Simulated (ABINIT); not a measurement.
# SiC (F-43m): G0W0 with ABINIT, start to end, part 2 of 3

How does a plane-wave GW calculation on SiC (F-43m) run from the first input to the gap?

ABINIT 10.8.3; PBE and many-body steps on it, plane waves. Known limits of the many-body steps: not at the basis limit.

So far. Step 2 (Ground state): The gap is indirect, with the least direct gap 3.19 eV higher.

### 3. Bands along the symmetry lines

Level of this step: DFT, PBE, plane waves, norm-conserving pseudopotentials (ABINIT).

The cheap functional maps the bands first; the places of the edges decide which points the dearer methods must see.

Contents of run.abi:

```
acell 3*1.0 Angstrom
rprim 
  -0.000000000000 2.179000000000 2.179000000000
  2.179000000000 0.000000000000 2.179000000000
  2.179000000000 2.179000000000 -0.000000000000
ntypat 2
znucl 14 6
natom 2
typat 1 2
xred 
  0.000000000000 0.000000000000 0.000000000000
  0.250000000000 0.250000000000 0.250000000000
pp_dirpath "pseudos"
pseudos "Si.upf, C.upf"
ecut 37
iscf -2
irdden 1
kptopt 0
nkpt 50
kpt 
  0.00000000 0.00000000 0.00000000
  -0.06250000 -0.06250000 0.00000000
  -0.12500000 -0.12500000 0.00000000
  -0.18750000 -0.18750000 0.00000000
  -0.25000000 -0.25000000 0.00000000
  -0.31250000 -0.31250000 0.00000000
  -0.37500000 -0.37500000 0.00000000
  -0.43750000 -0.43750000 0.00000000
  -0.50000000 -0.50000000 0.00000000
  -0.48437500 -0.48437500 0.03125000
  -0.46875000 -0.46875000 0.06250000
  -0.45312500 -0.45312500 0.09375000
  -0.43750000 -0.43750000 0.12500000
  -0.42187500 -0.42187500 0.15625000
  -0.40625000 -0.40625000 0.18750000
  -0.39062500 -0.39062500 0.21875000
  -0.37500000 -0.37500000 0.25000000
  -0.37500000 0.00000000 0.37500000
  -0.32812500 0.00000000 0.32812500
  -0.28125000 0.00000000 0.28125000
  -0.23437500 0.00000000 0.23437500
  -0.18750000 0.00000000 0.18750000
  -0.14062500 0.00000000 0.14062500
  -0.09375000 0.00000000 0.09375000
  -0.04687500 0.00000000 0.04687500
  0.00000000 0.00000000 0.00000000
  0.00000000 0.00000000 0.06250000
  0.00000000 0.00000000 0.12500000
  0.00000000 0.00000000 0.18750000
  0.00000000 0.00000000 0.25000000
  0.00000000 0.00000000 0.31250000
  0.00000000 0.00000000 0.37500000
  0.00000000 0.00000000 0.43750000
  0.00000000 0.00000000 0.50000000
  -0.06250000 -0.03125000 0.46875000
  -0.12500000 -0.06250000 0.43750000
  -0.18750000 -0.09375000 0.40625000
  -0.25000000 -0.12500000 0.37500000
  -0.31250000 -0.15625000 0.34375000
  -0.37500000 -0.18750000 0.31250000
  -0.43750000 -0.21875000 0.28125000
  -0.50000000 -0.25000000 0.25000000
  -0.50000000 -0.28125000 0.21875000
  -0.50000000 -0.31250000 0.18750000
  -0.50000000 -0.34375000 0.15625000
  -0.50000000 -0.37500000 0.12500000
  -0.50000000 -0.40625000 0.09375000
  -0.50000000 -0.43750000 0.06250000
  -0.50000000 -0.46875000 0.03125000
  -0.50000000 -0.50000000 0.00000000
istwfk *1
nband 11
nbdbuf 2
tolwfr 1e-08
nstep 40
prtwf 0
prtvol 0
indata_prefix "in"
outdata_prefix "out"
tmpdata_prefix "tmp"
```

Started as:

```sh
> OMP_NUM_THREADS=1 mpirun -n 8 abinit run.abi > log
```

Numbers of over 12 decimals in the logs are rounded to 6 here.

What it wrote:

```text
.Version 10.8.3 of ABINIT. v10.8.2 released Aug 2026.

 Symmetries : space group F-4 3 m (#216); Bravais cF (face-center cubic)
[... echo of the input left out ...]
== DATASET  1 ==================================================================
-   mpi_nproc: 8, omp_nthreads: 1 (-1 if OMP is not activated)

--- !DatasetInfo
iteration_state: {dtset: 1, }
dimensions: {natom: 2, nkpt: 50, mband: 11, nsppol: 1, nspinor: 1, nspden: 1, mpw: 1524, }
cutoff_energies: {ecut:  37.0, pawecutdg:  -1.0, }
electrons: {nelect:   8.00000000E+00, charge:   0.00000000E+00, occopt:   1.00000000E+00, tsmear:   1.00000000E-02, }

 Real(R)+Recip(G) space primitive vectors, cartesian coordinates (Bohr,Bohr^-1):
 R(1)=  0.0000000  4.1177132  4.1177132  G(1)= -0.1214266  0.1214266  0.1214266
 R(2)=  4.1177132  0.0000000  4.1177132  G(2)=  0.1214266 -0.1214266  0.1214266
 R(3)=  4.1177132  4.1177132  0.0000000  G(3)=  0.1214266  0.1214266 -0.1214266
 Unit cell volume ucvol=  1.3963629E+02 bohr^3
 Angles (23,13,12)=  6.00000000E+01  6.00000000E+01  6.00000000E+01 degrees

 getcut: wavevector=  0.0000  0.0000  0.0000  ngfft=  32  32  32
         ecut(hartree)=     37.000   => boxcut(ratio)=   2.00684

--- Pseudopotential description ------------------------------------------------
- Si Generated using ONCVPSP code by D. R. Hamann
- 14.00000   4.00000  171031                  znucl, zion, pspdat
12 -101130 2 -1 1510                          pspcod,pspxc,lmax,lloc,mmax
     nproj     2     2     2
  pspatm : epsatm=    9.34321561
         --- l  ekb(1:nproj) -->
             0    5.168965    0.829883
             1    2.571282    0.578307
             2   -2.427311   -0.488097
 pspatm: atomic psp has been read  and splines computed

- C Generated using ONCVPSP code by D. R. Hamann
-  6.00000   4.00000  171031                  znucl, zion, pspdat
12 -101130 1 -1 1248                          pspcod,pspxc,lmax,lloc,mmax
     nproj     2     2     0
  pspatm : epsatm=    4.31346680
         --- l  ekb(1:nproj) -->
[...]
pspatm: atomic psp has been read  and splines computed

--------------------------------------------------------------------------------

================================================================================
 prteigrs : about to open file out_EIG
 Non-SCF case, kpt    1 (  0.00000  0.00000  0.00000), residuals and eigenvalues=
  7.31E-09  4.96E-09  5.11E-09  9.57E-09  4.44E-09  2.28E-09  5.11E-09  7.08E-09
[...]
-3.1511E-01  2.5118E-01  2.5118E-01  2.5118E-01  4.7989E-01  5.1987E-01
  5.1987E-01  5.1987E-01  7.8510E-01  7.8510E-01  8.5604E-01
 Non-SCF case, kpt    2 ( -0.06250 -0.06250  0.00000), residuals and eigenvalues=
  9.46E-10  3.51E-09  2.94E-09  7.57E-09  2.73E-09  5.13E-09  2.12E-09  7.33E-09
[...]
-3.1136E-01  2.3949E-01  2.4389E-01  2.4389E-01  4.8954E-01  5.1068E-01
[...]
1.01E-09  2.75E-09  3.28E-09  3.77E-09  2.35E-09  4.84E-09  1.51E-09  8.94E-09
[...]
-3.0018E-01  2.1014E-01  2.2553E-01  2.2553E-01  4.7852E-01  5.1628E-01
  5.5867E-01  5.5867E-01  6.7428E-01  8.0189E-01  9.1296E-01
[...]
Non-SCF case, kpt   49 ( -0.50000 -0.46875  0.03125), residuals and eigenvalues=
[...]
-1.3046E-01 -3.4798E-02  1.3098E-01  1.3132E-01  3.0612E-01  4.1484E-01
  7.5986E-01  7.6594E-01  7.9086E-01  9.7615E-01  1.0605E+00
 Non-SCF case, kpt   50 ( -0.50000 -0.50000  0.00000), residuals and eigenvalues=
[...]
-1.3075E-01 -3.5551E-02  1.3389E-01  1.3389E-01  3.0121E-01  4.1043E-01
  7.6569E-01  7.6569E-01  7.9395E-01  9.8755E-01  1.0706E+00

--- !ResultsGS
iteration_state: {dtset: 1, }
comment   : Summary of ground state results
lattice_vectors:
- [ -0.0000000,   4.1177132,   4.1177132, ]
- [  4.1177132,   0.0000000,   4.1177132, ]
- [  4.1177132,   4.1177132,  -0.0000000, ]
lattice_lengths: [   5.82333,    5.82333,    5.82333, ]
lattice_angles: [ 60.000,  60.000,  60.000, ] # degrees, (23, 13, 12)
lattice_volume:   1.3963629E+02
convergence: {deltae:  0.000E+00, res2:  0.000E+00, residm:  9.981E-09, diffor:  0.000E+00, }
etotal    :  -1.02697872E+01
entropy   :   0.00000000E+00
fermie    :   2.51183540E-01
cartesian_stress_tensor: null
pressure_GPa: null
xred      :
- [  0.0000E+00,   0.0000E+00,   0.0000E+00, Si]
- [  2.5000E-01,   2.5000E-01,   2.5000E-01,  C]
cartesian_forces: null
force_length_stats: {min: null, max: null, mean: null, }

 Integrated electronic density in atomic spheres:
 ------------------------------------------------
 Atom  Sphere_radius  Integrated_density
[...]
================================================================================

 ----iterations are completed or convergence reached----

 Mean square residual over all n,k,spin=   47.481E-10; max=  99.808E-10
 reduced coordinates (array xred) for    2 atoms
[...]
cartesian coordinates (angstrom) at end:
    1      0.000000     0.000000     0.000000
    2      1.089500     1.089500     1.089500
 length scales=  1.889726125908  1.889726125908  1.889726125908 bohr
              =  1.000000000000  1.000000000000  1.000000000000 angstroms
 prteigrs : about to open file out_EIG
 Eigenvalues (hartree) for nkpt=  50  k points:
 kpt#   1, nband= 11, wtk=  1.00000, kpt=  0.0000  0.0000  0.0000 (reduced coord)
[...]
kpt#   2, nband= 11, wtk=  1.00000, kpt= -0.0625 -0.0625  0.0000 (reduced coord)
[...]
kpt#   3, nband= 11, wtk=  1.00000, kpt= -0.1250 -0.1250  0.0000 (reduced coord)
[...]
kpt#  49, nband= 11, wtk=  1.00000, kpt= -0.5000 -0.4687  0.0313 (reduced coord)
  -0.13046   -0.03480    0.13098    0.13132    0.30612    0.41484    0.75986    0.76594
   0.79086    0.97615    1.06049
 kpt#  50, nband= 11, wtk=  1.00000, kpt= -0.5000 -0.5000  0.0000 (reduced coord)
  -0.13075   -0.03555    0.13389    0.13389    0.30121    0.41043    0.76569    0.76569
   0.79395    0.98755    1.07056

== END DATASET(S) ==============================================================
================================================================================

 -outvars: echo values of variables after computation  --------
            nband          11
             nkpt          50
          spgroup         216
 [... the other variables as echoed above ...]

 Calculation completed.
```

The job ended after 7 s (8 MPI ranks of AMD EPYC 7R43, shared host; peak memory 0.51 GiB).

This step gave:

```
gap                        : 1.361 eV
k of the valence top       : 0, 0, 0
k of the conduction bottom : -0.5, -0.5, 0
least direct gap           : 4.553 eV
```

The gap is 1.361 eV, as in the run before at this level.

The electronic bands at the labelled points (eV, zero at the top of the highest filled band; v1 is the highest filled band, c1 the lowest empty one):

| point | v4 | v3 | v2 | v1 | c1 | c2 | c3 | c4 |
| --- | --- | --- | --- | --- | --- | --- | --- | --- |
| Γ | -15.41 | 0.00 | 0.00 | 0.00 | 6.22 | 7.31 | 7.31 | 7.31 |
| X | -10.39 | -7.80 | -3.19 | -3.19 | 1.36 | 4.33 | 14.00 | 14.00 |
| U | -10.39 | -7.28 | -5.55 | -2.60 | 3.11 | 7.78 | 11.84 | 12.45 |
| jump to K | -10.39 | -7.28 | -5.55 | -2.60 | 3.11 | 7.78 | 11.84 | 12.45 |
| Γ | -15.41 | 0.00 | 0.00 | 0.00 | 6.22 | 7.31 | 7.31 | 7.31 |
| L | -11.84 | -8.54 | -1.05 | -1.05 | 5.43 | 7.23 | 7.23 | 10.05 |
| W | -10.16 | -7.03 | -4.99 | -4.69 | 5.21 | 9.44 | 9.45 | 9.79 |
| X | -10.39 | -7.80 | -3.19 | -3.19 | 1.36 | 4.33 | 14.00 | 14.00 |

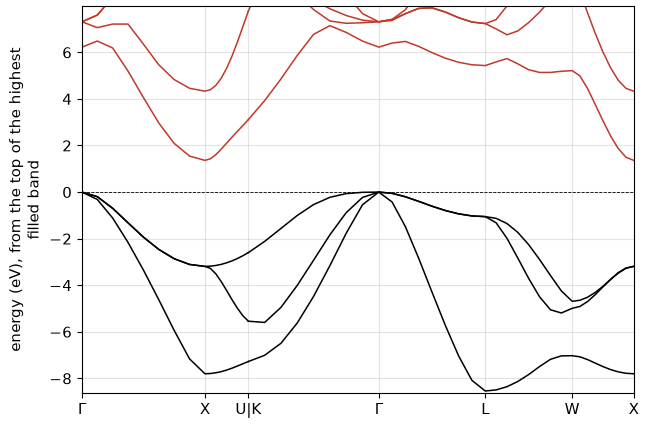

Electronic bands along the path; lines of filled and empty bands in two colours.

### 4. Empty states on the mesh, 6×6×6 mesh, 107 bands

The sums over transitions need many empty states on a uniform mesh; this step solves for them.

Contents of run.abi:

```
acell 3*1.0 Angstrom
rprim 
  -0.000000000000 2.179000000000 2.179000000000
  2.179000000000 0.000000000000 2.179000000000
  2.179000000000 2.179000000000 -0.000000000000
ntypat 2
znucl 14 6
natom 2
typat 1 2
xred 
  0.000000000000 0.000000000000 0.000000000000
  0.250000000000 0.250000000000 0.250000000000
pp_dirpath "pseudos"
pseudos "Si.upf, C.upf"
ecut 37
ngkpt 6 6 6
nshiftk 1
shiftk 0 0 0
kptopt 1
chksymbreak 0
irdden 1
istwfk *1
nband 107
prtvol 0
optdriver 6
gwr_task "HDIAGO"
paral_kgb 0
occopt 1
indata_prefix "in"
outdata_prefix "out"
tmpdata_prefix "tmp"
```

What it wrote:

```text
[banner, memory and clock lines left out]
.Version 10.8.3 of ABINIT. v10.8.2 released Aug 2026.

 Symmetries : space group F-4 3 m (#216); Bravais cF (face-center cubic)
[... echo of the input left out ...]
== DATASET  1 ==================================================================
-   mpi_nproc: 8, omp_nthreads: 1 (-1 if OMP is not activated)

--- !DatasetInfo
iteration_state: {dtset: 1, }
dimensions: {natom: 2, nkpt: 16, mband: 107, nsppol: 1, nspinor: 1, nspden: 1, mpw: 1524, }
cutoff_energies: {ecut:  37.0, pawecutdg:  -1.0, }
electrons: {nelect:   8.00000000E+00, charge:   0.00000000E+00, occopt:   1.00000000E+00, tsmear:   1.00000000E-02, }

.Using double precision arithmetic; gwpc =  8

- Reading GS density from: in_DEN

--- Pseudopotential description ------------------------------------------------
- Si Generated using ONCVPSP code by D. R. Hamann
- 14.00000   4.00000  171031                  znucl, zion, pspdat
12 -101130 2 -1 1510                          pspcod,pspxc,lmax,lloc,mmax
     nproj     2     2     2
  pspatm : epsatm=    9.34321561
         --- l  ekb(1:nproj) -->
             0    5.168965    0.829883
             1    2.571282    0.578307
             2   -2.427311   -0.488097
 pspatm: atomic psp has been read  and splines computed

- C Generated using ONCVPSP code by D. R. Hamann
-  6.00000   4.00000  171031                  znucl, zion, pspdat
12 -101130 1 -1 1248                          pspcod,pspxc,lmax,lloc,mmax
     nproj     2     2     0
  pspatm : epsatm=    4.31346680
         --- l  ekb(1:nproj) -->
             0    6.481548    0.385504
             1   -4.199961   -0.877517
 pspatm: atomic psp has been read  and splines computed

   1.09253459E+02                                ecore*ucvol(ha*bohr**3)

 Total charge density [el/Bohr^3]
)     Maximum=    2.7627E-01  at reduced coord.    0.1875    0.2188    0.4063
)     Minimum=    1.3992E-03  at reduced coord.    0.0000    0.0000    0.0000
   Integrated=    8.0000E+00

 === KS gaps after direct diagonalization ===
 Indirect band gap semiconductor
 Fundamental gap:     1.361 (eV)
   VBM:     6.835 (eV) at k: [ 0.0000E+00,  0.0000E+00,  0.0000E+00]
   CBM:     8.196 (eV) at k: [ 5.0000E-01,  5.0000E-01,  0.0000E+00]
 Direct gap:         4.553 (eV) at k: [ 5.0000E-01,  5.0000E-01,  0.0000E+00]

== END DATASET(S) ==============================================================

 -outvars: echo values of variables after computation  --------
           etotal      0.0000000000E+00
            nband         107
             nkpt          16
          spgroup         216
 [... the other variables as echoed above ...]

 Calculation completed.
```

Elapsed: 12 s, on 8 MPI ranks; peak memory 1.5 GiB.

Numbers from this step:

- gap: 1.361 eV
- k of the valence top: 0, 0, 0
- k of the conduction bottom: 0.5, 0.5, 0
- least direct gap: 4.553 eV
- k points computed: 16
- lowest point of the top converged band, above the valence top: 141.1380 eV

On this mesh the gap is 1.361 eV.

### 5. Screening, 6×6×6 mesh, 99 bands, screening to 217.7 eV

The RPA dielectric matrix is built and inverted for each q.

This step: RPA screening on PBE, plane waves, norm-conserving pseudopotentials.

Changes to run.abi since step 4:

```diff
@@ -20,10 +20,11 @@
 chksymbreak 0
-irdden 1
 istwfk *1
-nband 107
-prtvol 0
-optdriver 6
-gwr_task "HDIAGO"
-paral_kgb 0
 occopt 1
+irdwfk 1
+optdriver 3
+nband 99
+ecuteps 8
+inclvkb 2
+awtr 1
+symchi 1
 indata_prefix "in"
```

What it wrote:

```text
.Version 10.8.3 of ABINIT. v10.8.2 released Aug 2026.

 Symmetries : space group F-4 3 m (#216); Bravais cF (face-center cubic)
[... echo of the input left out ...]
== DATASET  1 ==================================================================
-   mpi_nproc: 8, omp_nthreads: 1 (-1 if OMP is not activated)

--- !DatasetInfo
iteration_state: {dtset: 1, }
dimensions: {natom: 2, nkpt: 16, mband: 99, nsppol: 1, nspinor: 1, nspden: 1, mpw: 1524, }
cutoff_energies: {ecut:  37.0, pawecutdg:  -1.0, }
electrons: {nelect:   8.00000000E+00, charge:   0.00000000E+00, occopt:   1.00000000E+00, tsmear:   1.00000000E-02, }

 SCREENING: Calculation of the susceptibility and dielectric matrices

 Based on a program developped by R.W. Godby, V. Olevano, G. Onida, and L. Reining.
 Incorporated in ABINIT by V. Olevano, G.-M. Rignanese, and M. Torrent.
.Using double precision arithmetic ; gwpc =  8

[... cell and pseudopotentials left out ...]
--------------------------------------------------------------------------------

 ==== K-mesh for the wavefunctions ====
 Number of points in the irreducible wedge :    16
[... list of points left out ...]
 Together with 24 symmetry operations and time-reversal symmetry
 yields   216 points in the full Brillouin Zone.

 ==== Q-mesh for the screening function ====
 Number of points in the irreducible wedge :    16
[... list of points left out ...]
 Together with 24 symmetry operations and time-reversal symmetry
 yields   216 points in the full Brillouin Zone.

 setmesh: FFT mesh size selected  =    24x   24x   24
          total number of points  =        13824

 vcoul_init : cutoff-mode = AUXILIARY_FUNCTION
 q-points for optical limit:   1
     1)      0.000010    0.000020    0.000030

- screening: taking advantage of time-reversal symmetry
- Maximum band index for partially occupied states nbvw = 4
- Remaining bands to be divided among processors   nbcw = 95
- Number of bands treated by each node ~11

 Number of electrons calculated from density =    8.0000; Expected =    8.0000
 average of density, n =  0.057292
 r_s =    1.6092
 omega_plasma =   23.0888 [eV]

 calculating chi0 at frequencies [eV] :
  1    0.000000E+00    0.000000E+00
  2    0.000000E+00    2.308880E+01

--------------------------------------------------------------------------------
  q-point number  1        q = ( 0.000000, 0.000000, 0.000000) [r.l.u.]
--------------------------------------------------------------------------------
[... chi0 elements left out ...]
 For q-point:  0.000010 0.000020 0.000030
  dielectric constant =   7.0822
  dielectric constant without local fields =   7.7434

  Average fulfillment of the sum rule on Im[epsilon] for q-point    1 :     91.32  [%]
[... wings left out ...]
  q-point number  2        q = ( 0.166667, 0.000000, 0.000000) [r.l.u.]
--------------------------------------------------------------------------------
[... chi0 elements left out ...]
  Average fulfillment of the sum rule on Im[epsilon] for q-point    2 :     95.94  [%]

 [... 14 further q-points ...]
```

The job ended after 38 s (8 MPI ranks; peak memory 1.2 GiB; 5 min of CPU time).

This step gave:

```
ε∞ with local fields, on this mesh, along the program's q direction : 7.082
the same without local fields                                       : 7.743
plasma frequency                                                    : 23.09 eV
plane waves in the screening matrix                                 : 169
```

Local fields lower ε∞ by 9 %.

[end of part 2 of 3]

[Paths, hosts, dates, memory and timing lines, banners, echoed tables and standing remarks are left out of the program output.]

[Logs are printed without paths, hosts, clocks, repeated set-up lines and the standing remarks that a program may print on its own settings, such as how far it seeks lower states.]

[Runs of the session that timed out or met a known fault of the program may be left out.]

[Hosts, paths, dates, database ids (printed as entryN), source tags and the programs' standing remarks are cut or masked in the printed files.]

[G0W0 gaps are taken among the corrected bands and points alone; a level outside them can change the order at an edge.]

[Where the unnamed code stands beside ABINIT at settings called matched, ABINIT's density can come from a denser mesh and the files from another edition; pairs whose starting gaps differed by over 0.03 eV were left out, so agreement reads better than it is.]
